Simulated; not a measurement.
# The complex Li_Mg-Sb_O in MgO (Fm-3m) at charge 0

One charge state (0) of a complex in MgO (Fm-3m), run in a cell of 54 host atoms with 1 Mg and 1 O taken out and 1 Li and 1 Sb put in.

Main program and level: unnamed code; plane-wave PAW DFT, r2SCAN; relaxation and single points of a defect supercell.

## 1. The starting structure

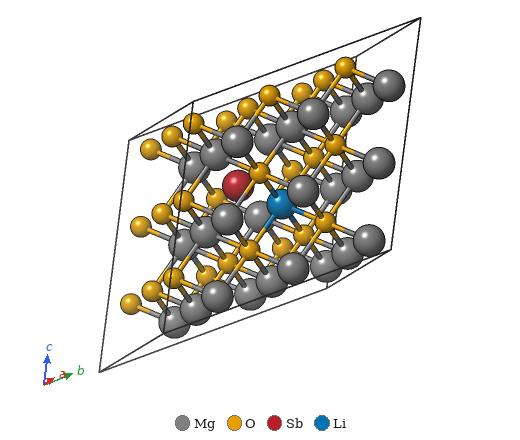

The cell as given, slightly off an axis (magnesium grey, oxygen orange, antimony red, lithium blue).

The cell holds 54 atoms: 26 Mg, 26 O, 1 Sb and 1 Li. Cell: a = 8.925 Å, b = 8.925 Å, c = 8.925 Å, α = 60.0°, β = 60.0°, γ = 60.0°. It derives from MgO (space group Fm-3m). Nearest the centre at fractional (0.583, 0.583, 0.417): Sb28 at 1.05 Å, Li51 at 1.05 Å, Mg45 at 2.35 Å, Mg33 at 2.35 Å, O32 at 2.35 Å, Mg47 at 2.35 Å, Mg35 at 2.35 Å, O44 at 2.35 Å.

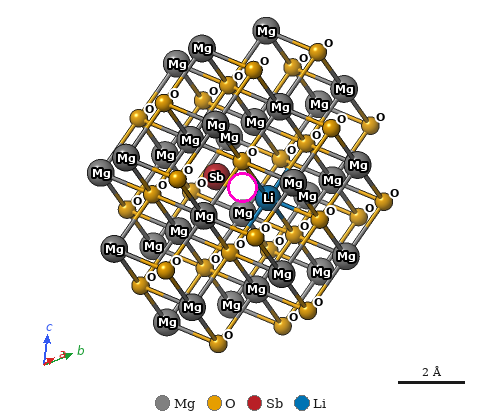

The atoms within 5 Å of the centre. A ring marks the centre wherever it is empty.

Structure file:

```xyz
54
Lattice="0.0000 6.3112 6.3112 6.3112 0.0000 6.3112 6.3112 6.3112 0.0000" Properties=species:S:1:pos:R:3 pbc="T T T"
Mg    0.0000    0.0000    0.0000
O     2.1037    2.1037    2.1037
Mg    2.1037    2.1037    0.0000
O     4.2075    4.2075    2.1037
Mg    4.2075    4.2075    0.0000
O     6.3112    6.3112    2.1037
Mg    2.1037    0.0000    2.1037
O     4.2075    2.1037    4.2075
Mg    4.2075    2.1037    2.1037
O     6.3112    4.2075    4.2075
Mg    6.3112    4.2075    2.1037
O     8.4150    6.3112    4.2075
Mg    4.2075    0.0000    4.2075
O     6.3112    2.1037    6.3112
Mg    6.3112    2.1037    4.2075
O     8.4150    4.2075    6.3112
Mg    8.4150    4.2075    4.2075
O    10.5187    6.3112    6.3112
Mg    0.0000    2.1037    2.1037
O     2.1037    4.2075    4.2075
Mg    2.1037    4.2075    2.1037
O     4.2075    6.3112    4.2075
Mg    4.2075    6.3112    2.1037
O     6.3112    8.4150    4.2075
Mg    2.1037    2.1037    4.2075
O     4.2075    4.2075    6.3112
Mg    4.2075    4.2075    4.2075
Sb    6.3112    6.3112    6.3112
Mg    6.3112    6.3112    4.2075
O     8.4150    8.4150    6.3112
Mg    4.2075    2.1037    6.3112
O     6.3112    4.2075    8.4150
Mg    6.3112    4.2075    6.3112
O     8.4150    6.3112    8.4150
Mg    8.4150    6.3112    6.3112
O    10.5187    8.4150    8.4150
Mg    0.0000    4.2075    4.2075
O     2.1037    6.3112    6.3112
Mg    2.1037    6.3112    4.2075
O     4.2075    8.4150    6.3112
Mg    4.2075    8.4150    4.2075
O     6.3112   10.5187    6.3112
Mg    2.1037    4.2075    6.3112
O     4.2075    6.3112    8.4150
Mg    4.2075    6.3112    6.3112
O     6.3112    8.4150    8.4150
Mg    6.3112    8.4150    6.3112
O     8.4150   10.5187    8.4150
Mg    4.2075    4.2075    8.4150
O     6.3112    6.3112   10.5187
Li    6.3112    6.3112    8.4150
O     8.4150    8.4150   10.5187
Mg    8.4150    8.4150    8.4150
O    10.5187   10.5187   10.5187
```

The host's dielectric constants go in as inputs: 3.24 for the electrons alone, 10.37 with the ions, from a response run on this crystal (DFPT, PBEsol) at that run's own cell.

The cell's shortest repeat is 8.9 Å.

## 2. Relaxation, r2SCAN

Each atom starts 0.05 Å or so off its site in a random direction: a symmetric start keeps its symmetry, and would miss off-centre moves and Jahn–Teller distortions. Forces are taken at one point at (¼, ¼, ¼).

A first try with fixed occupations did not converge (147 cycles in all, 2.1 min). This run has a Fermi–Dirac width of 0.01 eV.

File q0.relax_smeared/input.yaml:

```yaml
crystal:
  lattice:
    - [0.0, 2.10374764, 2.10374764]
    - [2.10374764, 0.0, 2.10374764]
    - [2.10374764, 2.10374764, 0.0]
  atoms:
    - { symbol: Mg, position: [0.0, 0.0, 0.0] }
    - { symbol: O, position: [0.5, 0.5, 0.5] }
  supercell: [3, 3, 3]
  defects:
    - { substitution: { at: 50, symbol: Li } }
    - { substitution: { at: 27, symbol: Sb } }
basis:
  ecutwfc: 500
  xc_grid: 2
hamiltonian:
  xc: r2scan
  pseudopotentials: { kind: paw, paw: { folder: soft_1 } }
kpoints:
  mp_grid: { grid: [1, 1, 1], shift: [0.25, 0.25, 0.25] }
scf:
  occupations: { method: fermi_dirac, width: 0.01 }
  max_iter: 100
output:
  forces: true
  charged_corrections:
    epsilon: 3.24
    static_epsilon: 10.37
    defect_position: [0.583333, 0.583333, 0.416667]
relax:
  f_tol: 0.02
  max_steps: 80
  random_displacement: { amplitude: 0.05, seed: 2255 }
checkpoint:
  write: "../q0.relax_smeared.run"
  compress: false
  write_wavefunctions: true
  write_every: 100000
```

Launch:

```sh
> dft run input.yaml --threads 4 --pin off --max-ram 7536MiB --backend cpu --events-out ev --progress --plain --runs-dir out
```

Numbers of over 12 decimals in the logs are rounded to 6 here.

Log:

```text
[... repeated set-up lines and file paths are left out, and long positions are rounded to six places ...]
Engine: dft, x86_64-unknown-linux-gnu
Pseudopotentials: kind: paw
Pseudopotential: Mg, paw, valence charge 10, recommended cutoff 500 eV (meta_gga), soft_1/Mg.paw
Pseudopotential: O, paw, valence charge 6, recommended cutoff 500 eV (meta_gga), soft_1/O.paw
Pseudopotential: Sb, paw, valence charge 15, recommended cutoff 500 eV (meta_gga), soft_1/Sb.paw
Pseudopotential: Li, paw, valence charge 3, recommended cutoff 500 eV (meta_gga), soft_1/Li.paw
Functional definition: r2SCAN
  parameter k0 = 0.174
  parameter k1 = 0.065
  parameter a1 = 4.9479
  exchange = r2scan_x(k0 = k0, k1 = k1, a1 = a1)
  correlation = r2scan_c
Crystal: 54 atoms, lattice volume = 502.776 Å³
Basis set: ecut = 500 eV, 12675 PW (Γ), exchange–correlation on 144×144×144 points (8 copies of the dense FFT grid, shifted against one another)
Bands: 271, of which v1, the nominal top of the filled ones, is band 217 counted from 1 (216 counted from 0)
Symmetry: 1 space group operations
k-points: 1
Non-local potential: Mg, projectors of the file, l = 0: 3, l = 1: 2, l = 2: 1
Non-local potential: O, projectors of the file, l = 0: 2, l = 1: 2, l = 2: 1
Non-local potential: Sb, projectors of the file, l = 0: 2, l = 1: 2, l = 2: 2, l = 3: 1
Non-local potential: Li, projectors of the file, l = 0: 3, l = 1: 2, l = 2: 1
PAW form: soft (Blöchl's): semilocal exchange-correlation on the pseudo side does not see the compensation charge
PAW frozen core: Mg, regenerated for the run's functional (the file was generated under x = pbe(κ = 0.804, μ = 0.219515), c = pbe(β = 0.066725))
PAW frozen core: O, regenerated for the run's functional (the file was generated under x = pbe(κ = 0.804, μ = 0.219515), c = pbe(β = 0.066725))
PAW frozen core: Sb, regenerated for the run's functional (the file was generated under x = pbe(κ = 0.804, μ = 0.219515), c = pbe(β = 0.066725))
PAW one-centre angular grid: Mg, 302 points (default); XC on 224 Gauss nodes
PAW one-centre angular grid: O, 302 points (default); XC on 160 Gauss nodes
PAW one-centre angular grid: Sb, 590 points (default); XC on 160 Gauss nodes
PAW one-centre angular grid: Li, 302 points (default); XC on 295 of its mesh's 2161 points in the sphere
Initial density: superposition of atomic densities (chi_scale 0.1, normalization cell, long waves kept (reshape's long-wave potential 0.43 eV rms))
Initial wavefunctions: pseudopotential atomic-orbital guess
Functional: x = r2scan, c = r2scan; τ floored in thin density (d = 2e-4 eV/Å³)
SCF iter   1: F=—  HF=-71634.122789 eV  |F-HF|=—  |Δ(HF+E_count)|=         —  Δρ=8.17e-2  dr2=3.73e1  dr2_τ=1.52e0  ethr=3.10e-3  ⟨swp⟩=6.0  Hψ=1036  notcnv=0  defer=38
preconditioner: auto → Resta (q_TF=auto, 2.662 Å⁻¹)  ε∞=3.2  [insulator: Δε(μ)=0.026 eV  Ē_g=16.448 eV  σ=0.010 eV  W_gap=0.57  n_scr=168 (ndim 8)  ℏωp=24.2 eV  f_vac=0.000  D(μ)=67.88/eV (n_scr^D=964)  ε∞_Penn≈3.2]
SCF iter   2: F=—  HF=-71637.414440 eV  |F-HF|=—  |Δ(HF+E_count)|=    3.29e0  Δρ=4.34e-2  dr2=7.48e0  dr2_τ=3.53e-1  ethr=3.10e-3  ⟨swp⟩=3.0  Hψ=516  notcnv=0  defer=45
SCF iter   3: F=—  HF=-71640.585229 eV  |F-HF|=—  |Δ(HF+E_count)|=    3.17e0  Δρ=3.08e-2  dr2=4.90e0  dr2_τ=3.53e-1  ethr=1.72e-3  ⟨swp⟩=2.0  Hψ=413  notcnv=0  defer=45
SCF iter   4: F=—  HF=-71640.921400 eV  |F-HF|=—  |Δ(HF+E_count)|=   3.36e-1  Δρ=1.98e-2  dr2=1.90e0  dr2_τ=1.68e-1  ethr=1.13e-3  ⟨swp⟩=3.0  Hψ=349  notcnv=0  defer=45
SCF iter   5: F=—  HF=-71640.799361 eV  |F-HF|=—  |Δ(HF+E_count)|=   1.22e-1  Δρ=1.08e-2  dr2=6.96e-1  dr2_τ=1.98e-2  ethr=4.38e-4  ⟨swp⟩=2.0  Hψ=426  notcnv=0  defer=45
SCF iter   6: F=—  HF=-71640.902067 eV  |F-HF|=—  |Δ(HF+E_count)|=   1.03e-1  Δρ=1.51e-2  dr2=1.55e0  dr2_τ=5.13e-2  ethr=1.60e-4  ⟨swp⟩=3.0  Hψ=322  notcnv=0  defer=45
SCF iter   7: F=—  HF=-71640.819109 eV  |F-HF|=—  |Δ(HF+E_count)|=   8.30e-2  Δρ=1.10e-2  dr2=7.99e-1  dr2_τ=1.05e-2  ethr=1.60e-4  ⟨swp⟩=2.0  Hψ=234  notcnv=0  defer=45
SCF iter   8: F=—  HF=-71640.792810 eV  |F-HF|=—  |Δ(HF+E_count)|=   2.63e-2  Δρ=3.48e-3  dr2=8.57e-2  dr2_τ=3.05e-3  ethr=1.60e-4  ⟨swp⟩=2.0  Hψ=230  notcnv=0  defer=45
SCF iter   9: F=—  HF=-71640.792014 eV  |F-HF|=—  |Δ(HF+E_count)|=   7.97e-4  Δρ=2.41e-3  dr2=3.61e-2  dr2_τ=1.41e-3  ethr=1.97e-5  ⟨swp⟩=2.0  Hψ=316  notcnv=0  defer=45
SCF iter  10: F=—  HF=-71640.792408 eV  |F-HF|=—  |Δ(HF+E_count)|=   3.95e-4  Δρ=1.79e-3  dr2=2.12e-2  dr2_τ=3.17e-4  ethr=8.32e-6  ⟨swp⟩=2.0  Hψ=230  notcnv=0  defer=45
SCF iter  11: F=—  HF=-71640.792539 eV  |F-HF|=—  |Δ(HF+E_count)|=   1.30e-4  Δρ=9.64e-4  dr2=6.38e-3  dr2_τ=2.75e-4  ethr=4.88e-6  ⟨swp⟩=2.0  Hψ=228  notcnv=0  defer=45
SCF iter  12: F=—  HF=-71640.793104 eV  |F-HF|=—  |Δ(HF+E_count)|=   5.66e-4  Δρ=8.61e-4  dr2=5.18e-3  dr2_τ=4.97e-5  ethr=1.47e-6  ⟨swp⟩=1.0  Hψ=271  notcnv=0  defer=45
SCF iter  13: F=—  HF=-71640.793017 eV  |F-HF|=—  |Δ(HF+E_count)|=   8.73e-5  Δρ=2.23e-4  dr2=3.31e-4  dr2_τ=2.31e-5  ethr=1.19e-6  ⟨swp⟩=1.0  Hψ=226  notcnv=0  defer=45
SCF iter  14: F=—  HF=-71640.793017 eV  |F-HF|=—  |Δ(HF+E_count)|=   5.72e-7  Δρ=1.75e-4  dr2=2.14e-4  dr2_τ=3.26e-6  ethr=7.63e-8  ⟨swp⟩=2.0  Hψ=227  notcnv=0  defer=45
SCF iter  15: F=—  HF=-71640.793011 eV  |F-HF|=—  |Δ(HF+E_count)|=   5.32e-6  Δρ=1.12e-4  dr2=9.11e-5  dr2_τ=2.94e-6  ethr=4.92e-8  ⟨swp⟩=1.0  Hψ=226  notcnv=0  defer=45
SCF iter  16: F=-71640.793005 eV  HF=-71640.793009 eV  |F-HF|=4.17e-6  |Δ(HF+E_count)|=   1.90e-6  Δρ=2.91e-5  dr2=5.82e-6  dr2_τ=1.48e-7  ethr=2.30e-9  ⟨swp⟩=3.0  Hψ=725  notcnv=0
SCF 1 converged in 16 iterations: F = -71640.793005 eV  dr2 = 5.82e-6
  greatest PAW one-centre occupation: 1.000 electrons in one spin orbital (limit 2), on the Mg atom at site 46 (counted from 0), in its partial waves of l = 0
relax step   1: F+E_penalty+E_count = -71640.79300516 eV  Δ(F+E_penalty+E_count) = +0.000e0 eV  max|allowed force component| = 1.017e1 eV/Å  Δτ_max = 0.0000 Å  (16 SCF iters, dr2 threshold 1.00e-5 eV, accepted)
[... the SCF cycles and remarks between the steps are left out from here to the last step ...]
relax step   2: F+E_penalty+E_count = -71647.09015656 eV  Δ(F+E_penalty+E_count) = -6.297e0 eV  max|allowed force component| = 3.105e0 eV/Å  Δτ_max = 0.1949 Å  (12 SCF iters, dr2 threshold 1.00e-4 eV, accepted)
relax step   3: F+E_penalty+E_count = -71648.73546275 eV  Δ(F+E_penalty+E_count) = -1.645e0 eV  max|allowed force component| = 8.140e-1 eV/Å  Δτ_max = 0.1955 Å  (11 SCF iters, dr2 threshold 1.00e-4 eV, accepted)
relax step   4: F+E_penalty+E_count = -71649.03113685 eV  Δ(F+E_penalty+E_count) = -2.957e-1 eV  max|allowed force component| = 5.894e-1 eV/Å  Δτ_max = 0.2000 Å  (12 SCF iters, dr2 threshold 4.55e-5 eV, accepted)
relax step   5: F+E_penalty+E_count = -71649.15152945 eV  Δ(F+E_penalty+E_count) = -1.204e-1 eV  max|allowed force component| = 5.117e-1 eV/Å  Δτ_max = 0.0662 Å  (7 SCF iters, dr2 threshold 2.39e-5 eV, accepted)
relax step   6: F+E_penalty+E_count = -71649.20459684 eV  Δ(F+E_penalty+E_count) = -5.307e-2 eV  max|allowed force component| = 3.974e-1 eV/Å  Δτ_max = 0.1341 Å  (6 SCF iters, dr2 threshold 1.00e-4 eV, accepted)
relax step   7: F+E_penalty+E_count = -71649.29158792 eV  Δ(F+E_penalty+E_count) = -8.699e-2 eV  max|allowed force component| = 3.349e-1 eV/Å  Δτ_max = 0.0276 Å  (5 SCF iters, dr2 threshold 9.53e-5 eV, accepted)
relax step   8: F+E_penalty+E_count = -71649.34973100 eV  Δ(F+E_penalty+E_count) = -5.814e-2 eV  max|allowed force component| = 1.475e-1 eV/Å  Δτ_max = 0.0623 Å  (5 SCF iters, dr2 threshold 6.77e-5 eV, accepted)
relax step   9: F+E_penalty+E_count = -71649.36732783 eV  Δ(F+E_penalty+E_count) = -1.760e-2 eV  max|allowed force component| = 2.479e-1 eV/Å  Δτ_max = 0.2000 Å  (7 SCF iters, dr2 threshold 4.22e-6 eV, accepted)
relax step  10: F+E_penalty+E_count = -71649.40233918 eV  Δ(F+E_penalty+E_count) = -3.501e-2 eV  max|allowed force component| = 2.472e-1 eV/Å  Δτ_max = 0.0380 Å  (5 SCF iters, dr2 threshold 1.19e-5 eV, accepted)
relax step  11: F+E_penalty+E_count = -71649.41423699 eV  Δ(F+E_penalty+E_count) = -1.190e-2 eV  max|allowed force component| = 7.950e-2 eV/Å  Δτ_max = 0.0317 Å  (4 SCF iters, dr2 threshold 6.07e-5 eV, accepted)
relax step  12: F+E_penalty+E_count = -71649.41842822 eV  Δ(F+E_penalty+E_count) = -4.191e-3 eV  max|allowed force component| = 5.375e-2 eV/Å  Δτ_max = 0.0464 Å  (7 SCF iters, dr2 threshold 6.54e-7 eV, accepted)
relax step  13: F+E_penalty+E_count = -71649.41961036 eV  Δ(F+E_penalty+E_count) = -1.182e-3 eV  max|allowed force component| = 5.046e-2 eV/Å  Δτ_max = 0.0256 Å  (7 SCF iters, accepted)
relax step  14: F+E_penalty+E_count = -71649.42016576 eV  Δ(F+E_penalty+E_count) = -5.554e-4 eV  max|allowed force component| = 2.140e-2 eV/Å  Δτ_max = 0.0068 Å  (5 SCF iters, dr2 threshold 1.16e-6 eV, accepted)
SCF iter   1: F=—  HF=-71649.419711 eV  |F-HF|=—  |Δ(HF+E_count)|=         —  Δρ=1.88e-4  dr2=1.07e-4  dr2_τ=6.53e-4  ethr=3.74e-7  ⟨swp⟩=5.0  Hψ=562  notcnv=0  defer=45
SCF iter   2: F=—  HF=-71649.419759 eV  |F-HF|=—  |Δ(HF+E_count)|=   4.83e-5  Δρ=9.97e-5  dr2=2.63e-5  dr2_τ=2.22e-6  ethr=2.46e-8  ⟨swp⟩=2.0  Hψ=491  notcnv=0  defer=45
SCF iter   3: F=—  HF=-71649.420318 eV  |F-HF|=—  |Δ(HF+E_count)|=   5.59e-4  Δρ=2.65e-5  dr2=2.50e-6  dr2_τ=3.93e-7  ethr=6.06e-9  ⟨swp⟩=2.0  Hψ=439  notcnv=0  defer=45
SCF iter   4: F=—  HF=-71649.420319 eV  |F-HF|=—  |Δ(HF+E_count)|=   4.83e-7  Δρ=8.28e-6  dr2=1.87e-7  dr2_τ=2.71e-8  ethr=5.76e-10  ⟨swp⟩=2.0  Hψ=439  notcnv=0  defer=45
SCF iter   5: F=-71649.420319 eV  HF=-71649.420319 eV  |F-HF|=6.94e-9  |Δ(HF+E_count)|=   6.51e-8  Δρ=3.34e-6  dr2=2.90e-8  dr2_τ=2.77e-9  ethr=2.30e-11  ⟨swp⟩=4.0  Hψ=821  notcnv=0
SCF 15 converged in 5 iterations: F = -71649.420319 eV  dr2 = 2.90e-8
relax step  15: F+E_penalty+E_count = -71649.42031902 eV  Δ(F+E_penalty+E_count) = -1.533e-4 eV  max|allowed force component| = 5.418e-3 eV/Å  Δτ_max = 0.0024 Å  (5 SCF iters, accepted)
NSCF: frozen V_eff on 1 k-points
the band table was solved once a step of the walk had ended and its energy, with any forces and stress, was formed, with the checks that follow a solve (999 applications of the Hamiltonian). They found nothing against the state; [...]
iter 1 solved again at ethr=6.68e-12 eV; its pass at ethr=3.10e-3 eV (dr2=2.90e-8 eV) is discarded
SCF iter   1: F=—  HF=-71649.420319 eV  |F-HF|=—  |Δ(HF+E_count)|=         —  Δρ=3.34e-6  dr2=2.90e-8  dr2_τ=2.77e-9  ethr=6.68e-12  ⟨swp⟩=1.0  Hψ=753  notcnv=0
SCF iter   2: F=-71649.420319 eV  HF=-71649.420319 eV  |F-HF|=5.20e-9  |Δ(HF+E_count)|=   8.00e-9  Δρ=1.81e-6  dr2=8.47e-9  dr2_τ=7.62e-10  ethr=6.68e-12  ⟨swp⟩=3.0  Hψ=604  notcnv=0
SCF 16 converged in 2 iterations: F = -71649.420319 eV  dr2 = 8.47e-9
NSCF: frozen V_eff on 1 k-points
the band table was solved once a step of the walk had ended and its energy, with any forces and stress, was formed, with the checks that follow a solve (790 applications of the Hamiltonian). They found nothing against the state; [...]
SCF converged after 2 iterations
Free energy (F): -71649.420319 eV
Harris-Foulkes:  -71649.420319 eV  (|F-HF|=5.20e-9)
Internal energy: -71649.420319 eV  (E = F + TS)
E sigma→0 (E₀):  -71649.420319 eV
Fermi energy:    11.504412 eV
--- Per-component energies (eV) ---
  E_band       = -8186.256455
  E_kinetic    = 6572.329245
  E_local      = -45444.685198  (includes V_loc(G=0)·N_el)
  E_nonlocal   = 6791.350903
  E_hartree    = 15270.029446
  E_xc         = -2676.095738
  E_vxc        = -3818.303520  (∫ρ·V_xc dr)
  E_paw        = -16791.600962  (= ΣΔE_a)
  E_vpaw       = -3069.322574  (= ΣTr[D̂ρ^β])
  E_aug_tail   = 0.006950  (compensation charges beyond the density's cutoff)
  E_vtau       = 242.308657  (kinetic-family band-sum trace: ∫τ·v_τ [+ j·A + Jᵃ·Aᵃ] dr)
  E_ewald      = -35369.749143
  E_core_change = -1.005822  (= ΣΔE_core)
  E_smearing   = -0.000000  (= −TS)
  E_closure    = -0.000000  (closes the sum)
  Σ components = -71649.420319   (vs F -71649.420319, Δ=0.00e0)
--- Forces (eV/Å), atoms counted from 1 ---
  atom   1  Mg    -0.00035269     0.00006433    -0.00145636
  atom   2  O      0.00145813    -0.00154803     0.00009756
  [... 25 atoms left out ...]
  atom  28  Sb     0.00506018     0.00239946    -0.00153874
  [... 3 atoms left out ...]
  atom  32  O     -0.00076912    -0.00053406     0.00068936
  atom  33  Mg    -0.00084172    -0.00296393     0.00333277
  atom  34  O     -0.00170623     0.00076421     0.00036539
  atom  35  Mg    -0.00484176     0.00077057    -0.00030535
  [... 8 atoms left out ...]
  atom  44  O      0.00043807     0.00030427    -0.00136417
  atom  45  Mg    -0.00252106     0.00051110    -0.00253208
  atom  46  O     -0.00105680    -0.00109002     0.00034416
  atom  47  Mg    -0.00254507     0.00081695    -0.00197533
  [... 3 atoms left out ...]
  atom  51  Li     0.00119336    -0.00074663     0.00403317
  [... 3 atoms left out ...]
  max |Σ_I F_I| component: 1.85e-2 eV/Å
--- Band table (eV) ---
  k-point 0: bands = ["-67.1921", "-67.1514", "-67.1438", "-67.1258", [... 263 left out ...] "21.6087", "21.6327", "21.7206", "21.7703"]
--- Relaxed structure (15 steps of the walk, 15 accepted, 0 SCFs on fresh bases) ---
  F+E_penalty+E_count = -71649.42031902 eV   max|allowed force component| = 5.418e-3 eV/Å
  atoms:
    - { symbol: Mg, position: [-0.002966, -0.002004, -0.000954] }
    - { symbol: O, position: [0.157351, 0.172492, 0.164704] }
    [... 25 atoms left out ...]
    - { symbol: Sb, position: [0.558140, 0.534110, 0.432990] }
    [... 3 atoms left out ...]
    - { symbol: O, position: [0.481790, 0.857125, 0.142257] }
    - { symbol: Mg, position: [0.308422, 0.686490, 0.311477] }
    - { symbol: O, position: [0.494439, 0.849602, 0.510267] }
    - { symbol: Mg, position: [0.320887, 0.686436, 0.678693] }
    [... 8 atoms left out ...]
    - { symbol: O, position: [0.810961, 0.491570, 0.185977] }
    - { symbol: Mg, position: [0.676712, 0.288210, 0.324168] }
    - { symbol: O, position: [0.852112, 0.497092, 0.508630] }
    - { symbol: Mg, position: [0.681105, 0.309722, 0.687855] }
    [... 3 atoms left out ...]
    - { symbol: Li, position: [0.703767, 0.710824, 0.368830] }
    [... 3 atoms left out ...]
```

Wall time 3 min (4 threads of Intel Xeon Platinum 8259CL at 2.50GHz (Skylake/Cascade Lake), shared host); peak memory 1.6 GiB.

(Part 1 of 2 ends here.)

[Logs are printed without paths, hosts, clocks, repeated set-up lines and the standing remarks that a program may print on its own settings, such as how far it seeks lower states.]

[Hosts, paths, dates, database ids (printed as entryN), source tags and the programs' standing remarks are cut or masked in the printed files.]

[A defect's name tells the site on which it was built; relaxed atoms can leave that site.]

[For some hosts the program warned that the k-mesh of the response run may be too coarse for force constants and the static dielectric constant; such warnings are not shown here.]
